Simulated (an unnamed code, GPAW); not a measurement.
# CdBrCl (model structure): what the settings do to the optical spectrum

Settings are changed, step by step, from a base run on CdBrCl (model structure). The structure is a model built here, which may or may not match a known phase. The cell is first relaxed with the unnamed code.

Program: GPAW 26.7.0. Level of theory: DFT, revPBE, plane-wave PAW (GPAW data sets), scalar-relativistic, RPA, optical limit. Results are calculated unless marked as measured.

### Step 1. Starting point

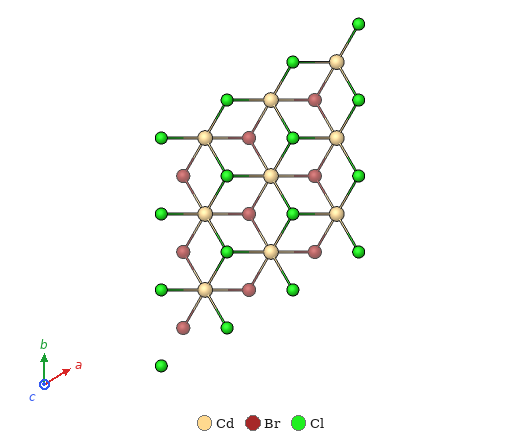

Start, viewed from above; cadmium orange, bromine red, chlorine green. 3×3×1 cells are drawn. Bonds to atoms that aren't drawn are left out. Some periodic images of atoms are drawn too.

The cell holds 3 atoms: 1 Cd, 1 Br and 1 Cl. Its edges and angles: a = 3.783 Å, b = 3.783 Å, c = 29.761 Å, α = 90.0°, β = 90.0°, γ = 60.0°. The Br of the upper face replaced by Cl in a single layer of CdBr2. Vacuum lies along c. The height across the vacuum is the one that the program set for its solve, not the one typed.

### Step 2. Relaxation

Spectra hang on bond lengths, so the cell is first brought to its minimum.

This step: DFT, revPBE, plane-wave PAW, default files, scalar-relativistic, relaxation (unnamed code).

File input.yaml:

```yaml
crystal:
  lattice:
    - [3.7833593773, 0.0, 0.0]
    - [1.8916796886, 3.2764853324, 0.0]
    - [0.0, 0.0, 19.11166667]
  atoms:
    - { symbol: Cd, position: [0.6666666667, 0.6666666667, 0.5] }
    - { symbol: Br, position: [0.3333333333, 0.3333333333, 0.42202686] }
    - { symbol: Cl, position: [0.0, 0.0, 0.57797314] }
  periodic: [true, true, false]
kpoints:
  mp_grid: { grid: [7, 7, 1] }
scf:
  occupations: { method: fermi_dirac, width: 0.05 }
hamiltonian:
  xc: revpbe
output:
  forces: true
  stress: true
  write_density: true
  write_potential: true
  elf: true
  volumetric_format: npy
relax:
  f_tol: 0.02
  max_steps: 50
  cell: {}
```

Started as:

```console
> dft run input.yaml --threads 1 --pin off --max-ram 4096MiB --backend cpu --events-out ev --progress --plain --runs-dir out
```

Numbers of over 12 decimals in the logs are rounded to 6 here.

The log of the run:

```text
[...]
F+E_penalty+E_count = -12133.22889819 eV   max|allowed force component| = 1.159e-2 eV/Å   (the final SCF, on the basis selected at the relaxed cell)
  cell:  # Å, volume = 422.0731 Å³
    - [4.046749, 3.087719692432474e-11, 0]
    - [2.023375, 3.504588, 0]
    - [0, 0, 29.760787]
  atoms:
    - { symbol: Cd, position: [0.666667, 0.666667, 0.323230] }
    - { symbol: Br, position: [0.333333, 0.333333, 0.269593] }
    - { symbol: Cl, position: [-3.62499727412299e-19, 3.624997274123034e-19, 0.370442] }
[key lines of the parts left out:]
SCF converged after 7 iterations
Free energy (F): -12133.228898 eV
Fermi energy:    -5.724040 eV
P = ½ c Tr σ = 0.0375 N/m
```

Elapsed: 42 s, on 1 thread of Arm Neoverse V1, shared host; peak memory 0.52 GiB.

With the open boundary the program solves in a cell lengthened to 29.8 Å along the normal; volumes below are of that cell.

Step by step:

```csv
step,energy less that of the first step (eV),largest force component (eV/Å),volume (Å³)
1,0.0000,1.4386,368.92
2,-0.2233,0.3843,382.30
3,-0.2983,0.1716,402.26
4,-0.3179,0.0350,418.58
5,-0.3187,0.0117,422.07
6*,-0.3201,0.0116,422.07
```

Relaxation steps marked * repeat the geometry before them on a plane-wave basis chosen anew for their cell, so energy and pressure can jump there.

The run keeps the 6 symmetry operations that it works with, so distortions that break them were not tested.

```csv
cell as run,before,after,change
a (Å),3.783,4.047,+7.0 %
b (Å),3.783,4.047,+7.0 %
```

The atoms that moved most (Å, along periodic axes as changes of fractional coordinates times the final cell, across vacuum about the mean position):

```csv
atom,dx,dy,dz,length
Cd1,0.000,0.000,0.064,0.064
Br2,0.000,0.000,-0.042,0.042
Cl3,0.000,0.000,-0.021,0.021
```

The relaxed structure:

```
Cd Br Cl
1.0
     4.04675    0.00000    0.00000
     2.02337    3.50459    0.00000
     0.00000    0.00000   29.76079
Cd Br Cl
1 1 1
Direct
  0.66667 0.66667 0.32323
  0.33333 0.33333 0.26959
  0.00000 0.00000 0.37044
```

The relaxation ends with a largest force component of 0.012 eV/Å.

### Step 3. Ground state

The self-consistent density comes first; it also tells whether there is a gap, which decides the occupations and the need for a Drude term.

This step: DFT, revPBE, plane-wave PAW (GPAW data sets), scalar-relativistic, ground state (GPAW 26.7.0).

The cell differs from the one that the last finished run ended in (c 29.761 → 19.112 Å).

File gs.py:

```python
from ase import Atoms
from ase.dft.bandgap import bandgap
from gpaw import GPAW, PW, FermiDirac

atoms = Atoms(['Cd', 'Br', 'Cl'],
              cell=[[4.046749296118, 0.000000000029, 0.000000000000],
                    [2.023374648034, 3.504587693199, 0.000000000000],
                    [0.000000000000, 0.000000000000, 19.111666670000]],
              scaled_positions=[[0.666666666667, 0.666666666667, 0.505003166900],
                                [0.333333333333, 0.333333333333, 0.421478671300],
                                [1.000000000000, 0.000000000000, 0.578521328700]],
              pbc=[True, True, False])
atoms.calc = GPAW(mode=PW(450), xc='revPBE', kpts={'size': (6, 6, 1), 'gamma': True},
                  occupations=FermiDirac(0.05), maxiter=150, txt='gs.txt')
print('energy (eV)', atoms.get_potential_energy())
print('Fermi level (eV)', atoms.calc.get_fermi_level())
print('valence electrons', atoms.calc.get_number_of_electrons())
print('gap (eV)', bandgap(atoms.calc, output=None)[0])
print('direct gap (eV)', bandgap(atoms.calc, direct=True, output=None)[0])
atoms.calc.write('gs.gpw')
```

Started as:

```console
> OMP_NUM_THREADS=1 python gs.py
```

The log of the run:

```text
__  _  _
 | _ |_)|_||  |
 |__||  | ||/\| - 26.7.0

Versions:
  Python: 3.12.14
  ASE:    3.29.0
  Numpy:  2.5.5
  Scipy:  1.18.1
  Libxc:  7.0.0

Input parameters:
  mode=PW(ecut=450.000000),
  kpts=MonkhorstPack(size=(6, 6, 1), gamma=True),
  maxiter=150,
  occupations=Occupations(name='fermi-dirac', width=0.05, fixmagmom=False),
  xc=XC(name='revPBE')

Diagonalizing LCAO Hamiltonian
Converting LCAO to pw mode

[...]
|          6 |       -11.139 |     2.000 |
[...]
|         15 |         3.679 |     0.000 |
|         16 |         3.679 |     0.000 |

Gap: 3.317 eV
Transition (v -> c):
  (s=0, k=0, n=12, [0.00, 0.00, 0.00]) -> (s=0, k=0, n=13, [0.00, 0.00, 0.00])
No difference between direct/indirect transitions
vacuum-level: 2.690  # V

--- standard output ---
energy (eV) -6.578458
Fermi level (eV) -2.757057
valence electrons 26.0
gap (eV) 3.317343
direct gap (eV) 3.317343
[key lines of the parts left out:]
Converged in 9 steps
Free energy:      -6.578458
dipole moment: (-22.130910, -12.777287, -0.019901)  # |e|*Ang
```

This step gave:

| Item | Value |
| --- | --- |
| energy | -6.578 eV |
| Fermi energy | -2.757 eV |
| gap on the k-mesh | 3.317 eV |
| direct gap on the mesh | 3.317 eV |
| electrons | 26 |

There is a gap, 3.32 eV on this mesh (points off the mesh can give less), so no carriers' term is needed.

### Step 4. Bands for the response

At the fixed density, many empty bands are solved on the mesh of the response, since the spectrum sums over them.

This step: DFT, revPBE, plane-wave PAW (GPAW data sets), scalar-relativistic, bands at fixed density (GPAW 26.7.0).

File nscf.py:

```python
from ase.dft.bandgap import bandgap
from gpaw import GPAW, FermiDirac

calc = GPAW('gs.gpw').fixed_density(kpts={'size': (18, 18, 1), 'gamma': True}, nbands=61, convergence={'bands': 55},
                                    occupations=FermiDirac(0.001), txt='nscf.txt')
print('gap (eV)', bandgap(calc, output=None)[0])
print('direct gap (eV)', bandgap(calc, direct=True, output=None)[0])
print('top band over the Fermi level (eV)', min(calc.get_eigenvalues(kpt=k)[54] for k in range(len(calc.get_ibz_k_points()))) - calc.get_fermi_level())
calc.write('full.gpw', mode='all')
```

Started as:

```console
> OMP_NUM_THREADS=1 python nscf.py
```

The log of the run:

```text
Diagonalizing LCAO Hamiltonian
Converting LCAO to pw mode
convergence criteria:
- Maximum integral of absolute [eigenst]ate change: 4e-08 eV^2 / valence electron
maximum number of iterations: 150

SCF iterations
|iter     |      energy | eigst |  dens |
|iter:   1||             | +3.57 |       |
|iter:   2||             | +2.17 |       |
|iter:   3||             | +1.21 |       |
[...]
|iter:  13||             | -6.67 |       |
|iter:  14||             | -7.24 |       |
|iter:  15||             | -7.68c|       |
SCF steps: 15
  __  _  _
 | _ |_)|_||  |
 |__||  | ||/\| - 26.7.0

Versions:
  Python: 3.12.14
  ASE:    3.29.0
  Numpy:  2.5.5
  Scipy:  1.18.1
  Libxc:  7.0.0

Input parameters:
  mode=PW(ecut=450.000000),
  convergence={'bands': 55},
  gpts=array([20, 20, 96]),
  kpts=MonkhorstPack(size=(18, 18, 1), gamma=True),
  maxiter=150,
  nbands=61,
  occupations=Occupations(name='fermi-dirac', width=0.001, fixmagmom=False),
  parallel={},
  xc=XC(name='revPBE')

--- standard output ---
gap (eV) 3.317343
direct gap (eV) 3.317343
top band over the Fermi level (eV) 18.210356
```

### Step 5. Dielectric function, RPA

Local fields let the induced charge screen the field inside the cell, which as a rule lowers ε, most along directions where the density is uneven.

This step: DFT, revPBE, plane-wave PAW (GPAW data sets), scalar-relativistic, RPA, optical limit (GPAW 26.7.0).

File df.py:

```python
from gpaw.response.df import DielectricFunction

df = DielectricFunction('full.gpw', frequencies={'type': 'nonlinear', 'domega0': 0.03, 'omega2': 8},
                        ecut=30,
                        eta=0.15,
                        nbands=55,
                        truncation='2D',
                        txt='df.txt')
for direction in ['x', 'z']:
    df.get_polarizability(xc='RPA', direction=direction, filename=f'df_{direction}.csv')
```

Started as:

```console
> OMP_NUM_THREADS=1 python df.py
```

The log of the run:

```text
Using integrator: PointIntegrator
NonLinearFrequencyDescriptor(from 0.000 to 35.271 eV, 417 points)
Nonperiodic BCs:  [False False  True]
Using integrator: PointIntegrator
NonLinearFrequencyDescriptor(from 0.000 to 35.271 eV, 417 points)
Nonperiodic BCs:  [False False  True]

Calculating chi0 body with:
    Ground state adapter containing:
    Number of spins: 1
    Number of kpoints: 324
    Number of irreducible kpoints: 37
    Number of completely occupied states: 13
    Number of partially occupied states: 13

    Linear response parametrization:
    q_c: [0.0, 0.0, 0.0]
[...]
Calculating chi0 optical extensions with:
    Ground state adapter containing:
    Number of spins: 1
    Number of kpoints: 324
    Number of irreducible kpoints: 37
    Number of completely occupied states: 13
    Number of partially occupied states: 13

    Linear response parametrization:
    Number of frequency points: 417
    Planewave cutoff: 30.0
    Number of bands: 55
    Number of planewaves: 95
    Broadening (eta): 0.15
Integrating chi0 head and wings.

Symmetries of q_c:
    Direct symmetries (Uq -> q): 6
    Indirect symmetries (TUq -> q): 6
In total 12 allowed symmetries.

37 groups of equivalent kpoints. 88.580247% reduction.

Integral kind: spectral function wings
```

Numbers from this step:

| Property | Result |
| --- | --- |
| static polarisability along x | 1.246 Å |
| strongest absorbance peak | 6.726 eV |
| peak absorbance | 11.52 % |

The absorbance of the free sheet, E ∥ x has structure finer than the step of the table below, so its rows give means over 1 eV, whole bins alone (the curve runs from 0 to 15.0 eV). Peaks (eV: height): 6.7: 11.5, 9.3: 7.73.

Values under the direct gap are tails of Lorentzian lines. Absorbance of the free sheet, E ∥ x against photon energy; means over each step:

```csv
photon energy (eV),"absorbance of the free sheet, E ∥ x (%)"
1,0.00675
2,0.0343
3,0.267
4,1.80
5,3.82
6,6.88
7,8.20
8,5.25
9,6.81
10,6.51
11,6.66
12,5.53
13,5.18
14,4.63
```

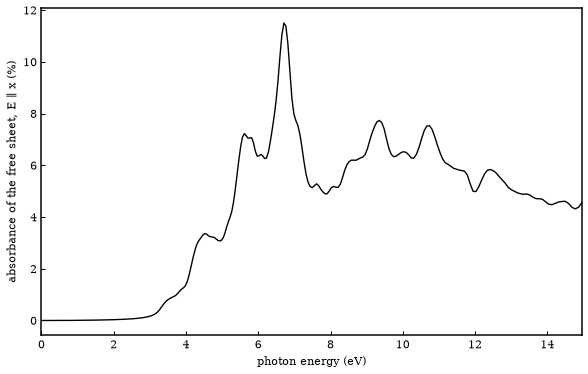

Absorbance of the free sheet, E ∥ x against photon energy.

### Step 6. Scissors of 0.5 eV

The gap is opened by hand; the transitions move up and the static response falls.

df.py, as its differences from that of step 5:

```diff
@@ -7,4 +7,5 @@
                         truncation='2D',
+                        eshift=0.5,
                         txt='df.txt')
-for direction in ['x', 'z']:
+for direction in ['x']:
     df.get_polarizability(xc='RPA', direction=direction, filename=f'df_{direction}.csv')
```

Started as:

```console
> OMP_NUM_THREADS=1 python df.py
```

The log of the run:

```text
Using integrator: PointIntegrator
NonLinearFrequencyDescriptor(from 0.000 to 35.271 eV, 417 points)
Nonperiodic BCs:  [False False  True]
Using integrator: PointIntegrator
NonLinearFrequencyDescriptor(from 0.000 to 35.271 eV, 417 points)
Nonperiodic BCs:  [False False  True]

Calculating chi0 body with:
    Ground state adapter containing:
    Number of spins: 1
    Number of kpoints: 324
    Number of irreducible kpoints: 37
    Number of completely occupied states: 13
    Number of partially occupied states: 13

    Linear response parametrization:
    q_c: [0.0, 0.0, 0.0]
[...]
Calculating chi0 optical extensions with:
    Ground state adapter containing:
    Number of spins: 1
    Number of kpoints: 324
    Number of irreducible kpoints: 37
    Number of completely occupied states: 13
    Number of partially occupied states: 13

    Linear response parametrization:
    Number of frequency points: 417
    Planewave cutoff: 30.0
    Number of bands: 55
    Number of planewaves: 95
    Broadening (eta): 0.15
Integrating chi0 head and wings.

Symmetries of q_c:
    Direct symmetries (Uq -> q): 6
    Indirect symmetries (TUq -> q): 6
In total 12 allowed symmetries.

37 groups of equivalent kpoints. 88.580247% reduction.

Integral kind: spectral function wings
```

Numbers from this step:

```
static polarisability along x : 1.168 Å
strongest absorbance peak     : 7.226 eV
peak absorbance               : 12.29 %
```

The absorbance of the free sheet has structure finer than the step of the table below, so its rows give means over 1 eV, whole bins alone (the curve runs from 0 to 15.0 eV). Peaks (eV: height): base run 6.7: 11.5, 9.3: 7.73; scissors of 0.5 eV 7.2: 12.3, 9.8: 8.14.

The runs together. The absorbance of the free sheet by photon energy; means over each step:

```csv
photon energy (eV),base run (%),scissors of 0.5 eV (%)
1,0.00675,0.00509
2,0.0343,0.0237
3,0.267,0.0915
4,1.80,0.846
5,3.82,3.20
6,6.88,6.15
7,8.20,9.03
8,5.25,6.10
9,6.81,6.18
10,6.51,7.32
11,6.66,7.17
12,5.53,6.08
13,5.18,5.71
14,4.63,5.01
```

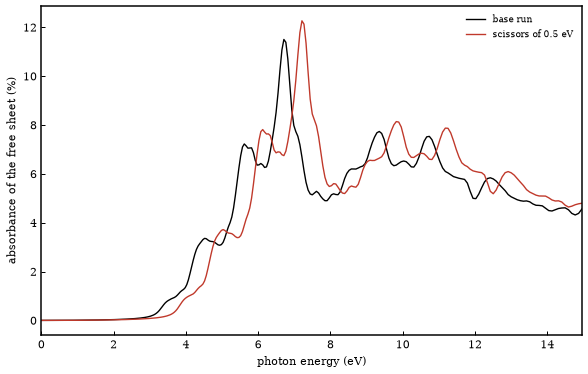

Absorbance of the free sheet against photon energy.

The static polarisability goes from 1.25 to 1.17 Å and the strongest peak goes from 6.73 to 7.23 eV.

### Step 7. Tetrahedron sum

Another way to do the sum over the zone.

df.py, as its differences from that of step 6:

```diff
@@ -7,3 +7,3 @@
                         truncation='2D',
-                        eshift=0.5,
+                        integrationmode='tetrahedron integration',
                         txt='df.txt')
```

Started as:

```console
> OMP_NUM_THREADS=1 python df.py
```

The log of the run:

```text
Using integrator: TetrahedronIntegrator
NonLinearFrequencyDescriptor(from 0.000 to 35.271 eV, 417 points)
Nonperiodic BCs:  [False False  True]
Using integrator: TetrahedronIntegrator
NonLinearFrequencyDescriptor(from 0.000 to 35.271 eV, 417 points)
Nonperiodic BCs:  [False False  True]

Calculating chi0 body with:
    Ground state adapter containing:
    Number of spins: 1
    Number of kpoints: 324
    Number of irreducible kpoints: 37
    Number of completely occupied states: 13
    Number of partially occupied states: 13

    Linear response parametrization:
[...]
37 groups of equivalent kpoints. 88.580247% reduction.

Calculating chi0 optical extensions with:
    Ground state adapter containing:
    Number of spins: 1
    Number of kpoints: 324
    Number of irreducible kpoints: 37
    Number of completely occupied states: 13
    Number of partially occupied states: 13

    Linear response parametrization:
    Number of frequency points: 417
    Planewave cutoff: 30.0
    Number of bands: 55
    Number of planewaves: 95
    Broadening (eta): 0.15
Integrating chi0 head and wings.

Symmetries of q_c:
    Direct symmetries (Uq -> q): 6
    Indirect symmetries (TUq -> q): 6
In total 12 allowed symmetries.

37 groups of equivalent kpoints. 88.580247% reduction.
```

Numbers from this step:

- static polarisability along x: 1.271 Å
- strongest absorbance peak: 6.739 eV
- peak absorbance: 11.01 %

The tetrahedron sum gives smoother curves; where it departs from the point sum, at least one of the two isn't converged on this mesh.

The absorbance of the free sheet has structure finer than the step of the table below, so its rows give means over 1 eV, whole bins alone (the curve runs from 0 to 15.0 eV). Peaks (eV: height): base run 6.7: 11.5, 9.3: 7.73; tetrahedron sum 6.8: 11.0, 9.4: 7.75, 10.7: 7.56.

The runs together. Absorbance of the free sheet against photon energy; means over each step:

```csv
photon energy (eV),base run (%),tetrahedron sum (%)
1,0.00675,0.00692
2,0.0343,0.0350
3,0.267,0.262
4,1.80,1.89
5,3.82,3.95
6,6.88,6.99
7,8.20,8.33
8,5.25,5.28
9,6.81,6.94
10,6.51,6.53
11,6.66,6.69
12,5.53,5.62
13,5.18,5.35
14,4.63,4.68
```

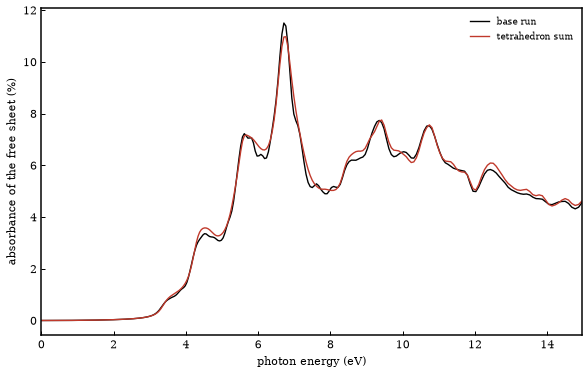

Absorbance of the free sheet against photon energy.

The static polarisability goes from 1.25 to 1.27 Å and the strongest peak hardly moves (6.726 to 6.739 eV).

(Continued in part 2 of 2.)

[Machine, clock and banner lines and Python warnings are left out of the logs.]

[Logs are printed without paths, hosts, clocks, repeated set-up lines and the standing remarks that a program may print on its own settings, such as how far it seeks lower states.]

[Hosts, paths, dates, database ids (printed as entryN), source tags and the programs' standing remarks are cut or masked in the printed files.]
